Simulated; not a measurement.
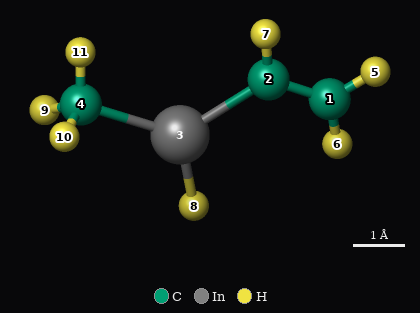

The input geometry (ball-and-stick view, seen at a tilt; atoms are numbered from 1 in the order of the input). Sticks mark near contacts. Bond lengths as drawn: C–C 1.33 Å, C–H 1.09 Å, C–In 2.14 to 2.15 Å and H–In 1.73 Å.

Run report: C3H7In, molecular dynamics (part 1 of 3)

C3H7In, computed with RKS revPBE-d3bj/def2-SVP.

The geometry comes from this level: PBE0-D4/def2-TZVP. Figures and captions count atoms from 1; the log counts them from 0 in places.

Input
```yaml
crystal:
  periodic: [false, false, false]
  atoms:
    - {symbol: C, position_ang: [-0.616438, 2.323049, -0.839898]}
    - {symbol: C, position_ang: [-0.673115, 1.276231, -0.017505]}
    - {symbol: In, position_ang: [0.506776, -0.477255, -0.362143]}
    - {symbol: C, position_ang: [0.444630, -2.174985, 0.960053]}
    - {symbol: H, position_ang: [-1.208588, 3.224063, -0.682775]}
    - {symbol: H, position_ang: [0.026966, 2.335341, -1.717087]}
    - {symbol: H, position_ang: [-1.344567, 1.347180, 0.837593]}
    - {symbol: H, position_ang: [1.520522, -0.426573, -1.767527]}
    - {symbol: H, position_ang: [0.444335, -3.106276, 0.391571]}
    - {symbol: H, position_ang: [1.334751, -2.173572, 1.594371]}
    - {symbol: H, position_ang: [-0.435271, -2.147201, 1.603357]}
basis:
  gaussian: {orbitals: def2-SVP}
hamiltonian: {xc: {name: revPBE}, dispersion: d3bj}
md: {timestep: 2 fs, n_steps: 50, ensemble: nvt_langevin, temperature: 300, initial_velocities: maxwell_boltzmann, friction: 0.01, seed: 815}
```

Launch command:
```bash
dft run in.yaml --threads 4 --pin off --events-out ev --progress --plain --max-ram 10444MiB
```

Output
```
Functional definition: revPBE
  name "revPBE"
  cite "Zhang & Yang, Phys. Rev. Lett. 80, 890 (1998) doi:10.1103/PhysRevLett.80.890"
  cite "Perdew, Burke & Ernzerhof, Phys. Rev. Lett. 77, 3865 (1996) doi:10.1103/PhysRevLett.77.3865"
  parameter kappa = 1.245
  parameter beta = 0.06672455060314922
  exchange = pbe_x(kappa = kappa, mu = beta*pi^2/3)
  correlation = pbe_c(beta = beta)
1196 factors; their error is unknown
mean field evaluation 1: about -8380.5004 eV, gradient 7.4e1 eV
mean field evaluation 2: about -8336.3944 eV, gradient 1.3e2 eV
mean field evaluation 4: about -8394.9411 eV, gradient 1.4e1 eV
mean field evaluation 8: about -8395.4278 eV, gradient 5.9e-2 eV
mean field evaluation 16: about -8395.3860 eV, gradient 5.0e-5 eV
mean field -8395.38600538 eV, -308.5247451005 hartree, gradient 5.0e-5 eV, S^2 0.000000; 0 other end points of the search recorded, 0 dependent functions left out
the calculation of the forces begins
reference -8395.38606363 eV, -308.5247472413 hartree; 23, 23 occupied and 80, 80 virtual orbitals, 1196 factors
md step     0: t =     0.00 fs  T =   272.7 K  F+E_penalty+E_count = -8395.85636047 eV  E_kin = 0.387780 eV  (27 SCF iters)
these checks for a lower state are left out or cut short: starts, cluster_reference, orbital_swaps, neighbouring_geometries, increment
1196 factors; their error is unknown
mean field -8395.32242745 eV, -308.5224086548 hartree, gradient 2.1e-5 eV, S^2 0.000000; 0 other end points of the search recorded, 0 dependent functions left out
the calculation of the forces begins
reference -8395.32248578 eV, -308.5224107986 hartree; 23, 23 occupied and 80, 80 virtual orbitals, 1196 factors
md step     1: t =     2.00 fs  T =   261.4 K  F+E_penalty+E_count = -8395.79127307 eV  E_kin = 0.371656 eV  (30 SCF iters, 3 dispersion substeps)
[... from here on the SCF iterations and repeated set-up lines of each step are left out, up to the last step ...]
md step     2: t =     4.00 fs  T =   238.6 K  F+E_penalty+E_count = -8395.77695398 eV  E_kin = 0.339220 eV  (29 SCF iters, 3 dispersion substeps)
md step     3: t =     6.00 fs  T =   183.6 K  F+E_penalty+E_count = -8395.70496076 eV  E_kin = 0.261060 eV  (30 SCF iters, 3 dispersion substeps)
md step     4: t =     8.00 fs  T =   186.6 K  F+E_penalty+E_count = -8395.69741717 eV  E_kin = 0.265296 eV  (31 SCF iters, 3 dispersion substeps)
md step     5: t =    10.00 fs  T =   195.8 K  F+E_penalty+E_count = -8395.73358316 eV  E_kin = 0.278395 eV  (30 SCF iters, 3 dispersion substeps)
md step     6: t =    12.00 fs  T =   150.6 K  F+E_penalty+E_count = -8395.66127444 eV  E_kin = 0.214168 eV  (30 SCF iters, 3 dispersion substeps)
md step     7: t =    14.00 fs  T =   191.2 K  F+E_penalty+E_count = -8395.74549929 eV  E_kin = 0.271811 eV  (30 SCF iters, 3 dispersion substeps)
md step     8: t =    16.00 fs  T =   188.1 K  F+E_penalty+E_count = -8395.72191421 eV  E_kin = 0.267464 eV  (30 SCF iters, 3 dispersion substeps)
md step     9: t =    18.00 fs  T =   199.9 K  F+E_penalty+E_count = -8395.69867628 eV  E_kin = 0.284235 eV  (30 SCF iters, 3 dispersion substeps)
md step    10: t =    20.00 fs  T =   215.3 K  F+E_penalty+E_count = -8395.77858756 eV  E_kin = 0.306083 eV  (30 SCF iters, 3 dispersion substeps)
md step    11: t =    22.00 fs  T =   181.4 K  F+E_penalty+E_count = -8395.67181576 eV  E_kin = 0.257957 eV  (31 SCF iters, 3 dispersion substeps)
md step    12: t =    24.00 fs  T =   177.8 K  F+E_penalty+E_count = -8395.67584739 eV  E_kin = 0.252841 eV  (30 SCF iters, 3 dispersion substeps)
md step    13: t =    26.00 fs  T =   165.4 K  F+E_penalty+E_count = -8395.68171859 eV  E_kin = 0.235107 eV  (31 SCF iters, 3 dispersion substeps)
md step    14: t =    28.00 fs  T =   131.9 K  F+E_penalty+E_count = -8395.60615588 eV  E_kin = 0.187530 eV  (31 SCF iters, 3 dispersion substeps)
md step    15: t =    30.00 fs  T =   161.7 K  F+E_penalty+E_count = -8395.67695520 eV  E_kin = 0.229921 eV  (31 SCF iters, 3 dispersion substeps)
md step    16: t =    32.00 fs  T =   158.8 K  F+E_penalty+E_count = -8395.71379849 eV  E_kin = 0.225744 eV  (31 SCF iters, 3 dispersion substeps)
md step    17: t =    34.00 fs  T =   146.0 K  F+E_penalty+E_count = -8395.65011778 eV  E_kin = 0.207531 eV  (29 SCF iters, 3 dispersion substeps)
md step    18: t =    36.00 fs  T =   201.2 K  F+E_penalty+E_count = -8395.72816777 eV  E_kin = 0.286015 eV  (31 SCF iters, 3 dispersion substeps)
md step    19: t =    38.00 fs  T =   175.2 K  F+E_penalty+E_count = -8395.71532200 eV  E_kin = 0.249169 eV  (29 SCF iters, 3 dispersion substeps)
md step    20: t =    40.00 fs  T =   188.4 K  F+E_penalty+E_count = -8395.70811864 eV  E_kin = 0.267914 eV  (31 SCF iters, 3 dispersion substeps)
md step    21: t =    42.00 fs  T =   235.3 K  F+E_penalty+E_count = -8395.76711035 eV  E_kin = 0.334591 eV  (30 SCF iters, 3 dispersion substeps)
md step    22: t =    44.00 fs  T =   206.6 K  F+E_penalty+E_count = -8395.69282454 eV  E_kin = 0.293783 eV  (30 SCF iters, 3 dispersion substeps)
md step    23: t =    46.00 fs  T =   240.1 K  F+E_penalty+E_count = -8395.76399058 eV  E_kin = 0.341445 eV  (30 SCF iters, 3 dispersion substeps)
md step    24: t =    48.00 fs  T =   217.4 K  F+E_penalty+E_count = -8395.73462242 eV  E_kin = 0.309181 eV  (30 SCF iters, 3 dispersion substeps)
md step    25: t =    50.00 fs  T =   219.1 K  F+E_penalty+E_count = -8395.72970206 eV  E_kin = 0.311491 eV  (30 SCF iters, 3 dispersion substeps)
md step    26: t =    52.00 fs  T =   242.2 K  F+E_penalty+E_count = -8395.74136497 eV  E_kin = 0.344362 eV  (31 SCF iters, 3 dispersion substeps)
md step    27: t =    54.00 fs  T =   176.6 K  F+E_penalty+E_count = -8395.65145277 eV  E_kin = 0.251161 eV  (30 SCF iters, 3 dispersion substeps)
md step    28: t =    56.00 fs  T =   204.9 K  F+E_penalty+E_count = -8395.69078442 eV  E_kin = 0.291315 eV  (31 SCF iters, 3 dispersion substeps)
md step    29: t =    58.00 fs  T =   192.7 K  F+E_penalty+E_count = -8395.65249034 eV  E_kin = 0.274062 eV  (31 SCF iters, 3 dispersion substeps)
md step    30: t =    60.00 fs  T =   212.1 K  F+E_penalty+E_count = -8395.66996084 eV  E_kin = 0.301566 eV  (31 SCF iters, 3 dispersion substeps)
md step    31: t =    62.00 fs  T =   213.7 K  F+E_penalty+E_count = -8395.68544861 eV  E_kin = 0.303873 eV  (31 SCF iters, 3 dispersion substeps)
md step    32: t =    64.00 fs  T =   192.7 K  F+E_penalty+E_count = -8395.64494476 eV  E_kin = 0.273953 eV  (30 SCF iters, 3 dispersion substeps)
md step    33: t =    66.00 fs  T =   224.5 K  F+E_penalty+E_count = -8395.66184783 eV  E_kin = 0.319241 eV  (30 SCF iters, 3 dispersion substeps)
md step    34: t =    68.00 fs  T =   195.2 K  F+E_penalty+E_count = -8395.65469628 eV  E_kin = 0.277555 eV  (29 SCF iters, 3 dispersion substeps)
md step    35: t =    70.00 fs  T =   195.2 K  F+E_penalty+E_count = -8395.64994326 eV  E_kin = 0.277607 eV  (30 SCF iters, 3 dispersion substeps)
md step    36: t =    72.00 fs  T =   254.3 K  F+E_penalty+E_count = -8395.71862060 eV  E_kin = 0.361522 eV  (30 SCF iters, 3 dispersion substeps)
md step    37: t =    74.00 fs  T =   277.8 K  F+E_penalty+E_count = -8395.72723208 eV  E_kin = 0.395064 eV  (29 SCF iters, 3 dispersion substeps)
md step    38: t =    76.00 fs  T =   272.3 K  F+E_penalty+E_count = -8395.70658062 eV  E_kin = 0.387181 eV  (30 SCF iters, 3 dispersion substeps)
md step    39: t =    78.00 fs  T =   303.7 K  F+E_penalty+E_count = -8395.74231038 eV  E_kin = 0.431821 eV  (30 SCF iters, 3 dispersion substeps)
md step    40: t =    80.00 fs  T =   287.5 K  F+E_penalty+E_count = -8395.69709418 eV  E_kin = 0.408718 eV  (30 SCF iters, 3 dispersion substeps)
md step    41: t =    82.00 fs  T =   240.6 K  F+E_penalty+E_count = -8395.62629546 eV  E_kin = 0.342054 eV  (30 SCF iters, 3 dispersion substeps)
md step    42: t =    84.00 fs  T =   230.2 K  F+E_penalty+E_count = -8395.67436397 eV  E_kin = 0.327339 eV  (30 SCF iters, 3 dispersion substeps)
md step    43: t =    86.00 fs  T =   220.8 K  F+E_penalty+E_count = -8395.62525858 eV  E_kin = 0.313882 eV  (30 SCF iters, 3 dispersion substeps)
md step    44: t =    88.00 fs  T =   215.7 K  F+E_penalty+E_count = -8395.61285227 eV  E_kin = 0.306753 eV  (30 SCF iters, 3 dispersion substeps)
md step    45: t =    90.00 fs  T =   220.5 K  F+E_penalty+E_count = -8395.66507891 eV  E_kin = 0.313534 eV  (29 SCF iters, 3 dispersion substeps)
md step    46: t =    92.00 fs  T =   192.1 K  F+E_penalty+E_count = -8395.60165769 eV  E_kin = 0.273171 eV  (29 SCF iters, 3 dispersion substeps)
md step    47: t =    94.00 fs  T =   181.5 K  F+E_penalty+E_count = -8395.61722613 eV  E_kin = 0.258014 eV  (30 SCF iters, 3 dispersion substeps)
md step    48: t =    96.00 fs  T =   163.3 K  F+E_penalty+E_count = -8395.61052978 eV  E_kin = 0.232131 eV  (30 SCF iters, 3 dispersion substeps)
md step    49: t =    98.00 fs  T =   129.3 K  F+E_penalty+E_count = -8395.54283560 eV  E_kin = 0.183824 eV  (30 SCF iters, 3 dispersion substeps)
these checks for a lower state are left out or cut short: starts, cluster_reference, orbital_swaps, neighbouring_geometries, increment
1196 factors; their error is unknown
mean field -8395.16719948 eV, -308.5167041321 hartree, gradient 2.3e-5 eV, S^2 0.000000; 0 other end points of the search recorded, 0 dependent functions left out
the calculation of the forces begins
reference -8395.16725811 eV, -308.5167062869 hartree; 23, 23 occupied and 80, 80 virtual orbitals, 1196 factors
1196 factors; their error is unknown
mean field evaluation 416: about -8395.1709 eV, gradient 3.8e0 eV
mean field -8395.16719948 eV, -308.5167041321 hartree, gradient 2.6e-5 eV, S^2 0.000000; 1 other end points of the search recorded, 0 dependent functions left out
the calculation of the forces begins
reference -8395.16725811 eV, -308.5167062869 hartree; 23, 23 occupied and 80, 80 virtual orbitals, 1196 factors
md step    50: t =   100.00 fs  T =   188.3 K  F+E_penalty+E_count = -8395.62694950 eV  E_kin = 0.267777 eV  (29 SCF iters, 3 dispersion substeps)
```

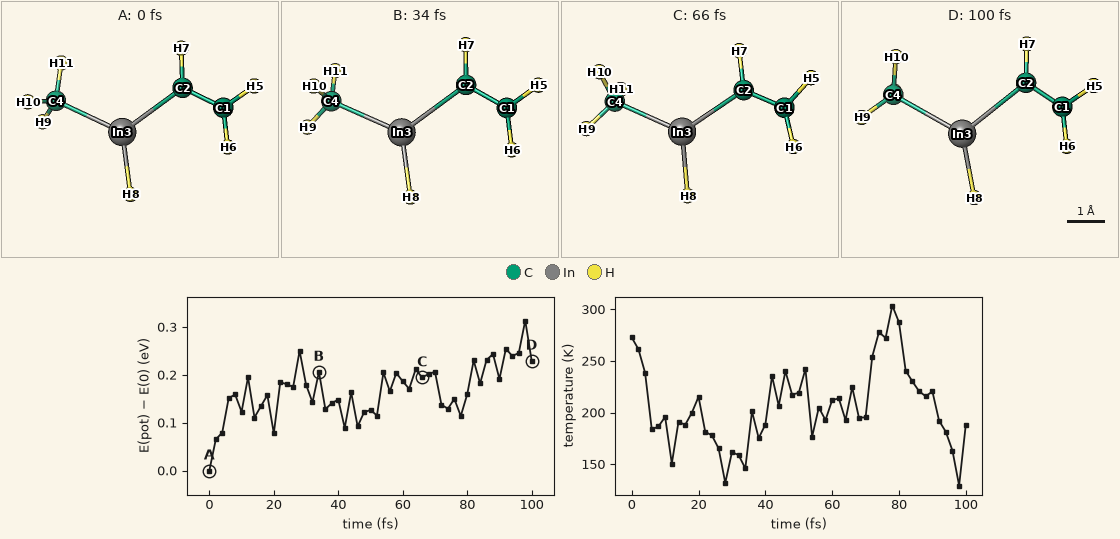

Frames of the molecular dynamics (ball-and-stick, seen at a tilt) above the curves, on which the letters mark them. The trajectory kept here has 51 frames over 100 fs. The temperature starts at 273 K, ranges from 129 to 304 K and averages 217 K over the second half. The potential energy ends 0.229 eV above its first value. After an unweighted best fit of the last frame on the first, the root-mean-square displacement is 0.66 Å, and H9 has moved furthest (1.20 Å).

```
Total energy: -8395.62700813 eV, -308.5336017885 hartree
Atom 0 at    -0.722351     2.381629    -0.482056 Å, force    -1.397348     0.898213     1.026331 eV/Å
Atom 1 at    -0.976243     1.205675     0.151718 Å, force     2.079861    -0.360463    -1.791900 eV/Å
Atom 2 at     0.559445    -0.425215    -0.390612 Å, force    -1.025674    -0.067079     0.376012 eV/Å
Atom 3 at     0.509146    -2.256768     0.945751 Å, force    -0.297798     0.580981    -0.634154 eV/Å
Atom 4 at    -1.291479     3.329603    -0.190434 Å, force     0.326566    -0.743143    -0.346627 eV/Å
Atom 5 at    -0.018678     2.557820    -1.303984 Å, force     0.419963    -0.252988    -0.055629 eV/Å
Atom 6 at    -1.764061     1.095323     0.876608 Å, force    -0.569011     0.063366     0.805467 eV/Å
Atom 7 at     1.512524    -0.181387    -1.877286 Å, force    -0.069070     0.031906     0.293852 eV/Å
Atom 8 at     1.535865    -2.669043     1.001823 Å, force    -0.180082    -0.037975     0.479004 eV/Å
Atom 9 at    -0.006895    -1.961669     1.884439 Å, force     0.613465    -0.029878     0.147534 eV/Å
Atom 10 at    -0.169277    -3.002819     0.487317 Å, force     0.099129    -0.082940    -0.299889 eV/Å
Dipole moment:     0.039360    -0.056606     0.073733 e Å
```

Trajectory as extended XYZ (Å, eV, eV/Å), 41 of the 51 frames kept, from step=0 to step=50
```
11
Properties=species:S:1:pos:R:3:forces:R:3 step=0 time_fs=0.0 energy=-8395.85636 temperature=272.7
C    -0.6164    2.3230   -0.8399    0.0255   0.4830  -0.3780
C    -0.6731    1.2762   -0.0175    0.0359  -0.6054   0.3813
In    0.5068   -0.4773   -0.3621    0.1044  -0.0539  -0.1024
C     0.4446   -2.1750    0.9601   -0.0142   0.0738  -0.0700
H    -1.2086    3.2241   -0.6828   -0.3333   0.5293   0.0731
H     0.0270    2.3353   -1.7171    0.3609   0.0343  -0.5115
H    -1.3446    1.3472    0.8376   -0.3600  -0.0013   0.4857
H     1.5205   -0.4266   -1.7675    0.1782   0.0142  -0.2494
H     0.4443   -3.1063    0.3916    0.0027  -0.5019  -0.3038
H     1.3348   -2.1736    1.5944    0.4719   0.0047   0.3301
H    -0.4353   -2.1472    1.6034   -0.4720   0.0232   0.3448
11
Properties=species:S:1:pos:R:3:forces:R:3 step=1 time_fs=2.0 energy=-8395.79127 temperature=261.4
C    -0.6174    2.3299   -0.8386    0.1993   0.7907  -1.5941
C    -0.6924    1.2828   -0.0142    0.6396  -0.7457  -0.1890
In    0.5078   -0.4781   -0.3610   -0.0685   0.1447   0.1772
C     0.4604   -2.1782    0.9532   -1.0040   0.4212   0.3596
H    -1.2440    3.2332   -0.7169    0.0228   0.1316   0.1134
H     0.0073    2.3435   -1.7926   -0.3941  -0.0893   0.9281
H    -1.3437    1.3270    0.8422   -0.6594   0.1677   0.7910
H     1.5076   -0.4040   -1.7455    0.3357   0.0144  -0.4926
H     0.4786   -3.0950    0.3905    0.0480  -0.9788  -0.6271
H     1.2785   -2.2040    1.6520    1.0787   0.0899   0.5999
H    -0.4486   -2.1795    1.5837   -0.1982   0.0535  -0.0664
11
Properties=species:S:1:pos:R:3:forces:R:3 step=2 time_fs=4.0 energy=-8395.77695 temperature=238.6
C    -0.6187    2.3407   -0.8402   -0.3489   0.8701  -1.5837
C    -0.7094    1.2884   -0.0117    0.3488  -0.5848   0.2390
In    0.5087   -0.4794   -0.3595   -0.0523   0.3464   0.1554
C     0.4732   -2.1798    0.9470   -0.7371  -0.8353   1.1633
H    -1.2751    3.2478   -0.7498    0.3517  -0.2546   0.2027
H    -0.0258    2.3558   -1.8266   -0.3723  -0.2027   1.2454
H    -1.3631    1.3086    0.8788   -0.1039   0.2705  -0.0518
H     1.5083   -0.3749   -1.7471    0.3017  -0.0037  -0.4558
H     0.5146   -3.1299    0.3651    0.0757   0.1447   0.0852
H     1.2683   -2.2270    1.7341    0.0613   0.1655  -0.4431
H    -0.4829   -2.2104    1.5599    0.4754   0.0839  -0.5567
11
Properties=species:S:1:pos:R:3:forces:R:3 step=4 time_fs=8.0 energy=-8395.69742 temperature=186.6
C    -0.6276    2.3682   -0.8502   -1.4379  -1.1125   1.3626
C    -0.7390    1.2919   -0.0046    0.2540   0.2980  -0.1505
In    0.5094   -0.4836   -0.3567    0.2951   0.5577  -0.2818
C     0.4965   -2.1973    0.9515    0.4143  -1.5880   0.5438
H    -1.2811    3.2415   -0.7767   -0.2038   0.5308   0.4088
H    -0.1016    2.3588   -1.7824    1.0518  -0.2664  -0.8721
H    -1.4019    1.2845    0.9116    0.3349   0.4182  -0.7141
H     1.5429   -0.3087   -1.7951   -0.1096  -0.0932   0.1177
H     0.5858   -3.1723    0.3507    0.0633   0.9503   0.5507
H     1.2514   -2.2515    1.8109   -0.4028   0.2554  -0.9854
H    -0.4824   -2.2495    1.4615   -0.2592   0.0497   0.0201
```

The run behind this (11 atoms in its input) took 51 s on 4 threads of Intel Xeon Platinum 8175M. The host was shared, and the program was a development build.
